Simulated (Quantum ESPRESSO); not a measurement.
# SrZn₂As₂ seen along its three axes

SrZn₂As₂, trigonal, space group P3̄m1 (No. 164); a = 4.135 Å and c = 7.078 Å. This is the relaxed structure, by PBEsol with D3(BJ) dispersion in Quantum ESPRESSO.

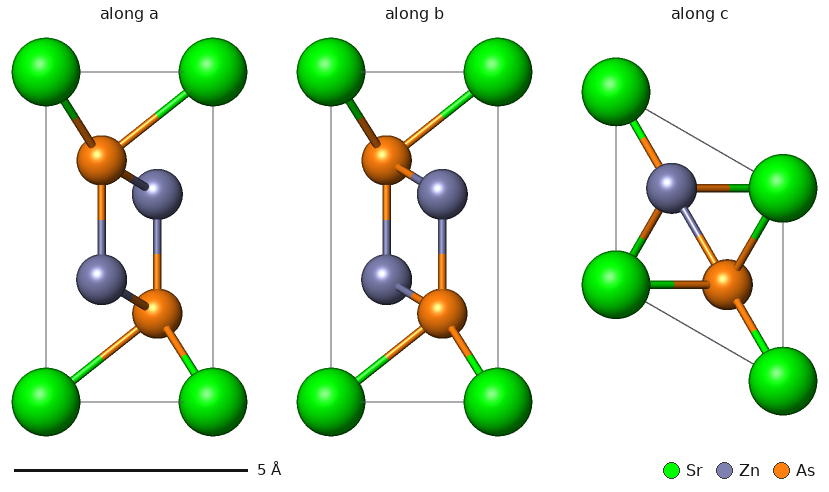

Down c the outline of the cell is a rhombus with angles of 60° and 120°, 4.14 Å on a side. The other two views show the cell's height c = 7.08 Å.

Atoms that lie behind one another merge in such a view: the 12 balls drawn show at 8 places down a, 8 places down b and 6 places down c.

Run time: 6.5 min on 4 MPI ranks of Arm Neoverse V1, shared host (Quantum ESPRESSO's pw.x, cell relaxation, PBEsol+D3(BJ), SrZn2As2, 5 atoms, k-mesh 9×9×4, cutoff 612.3 eV).

[This study's Quantum ESPRESSO runs used version 7.5.]
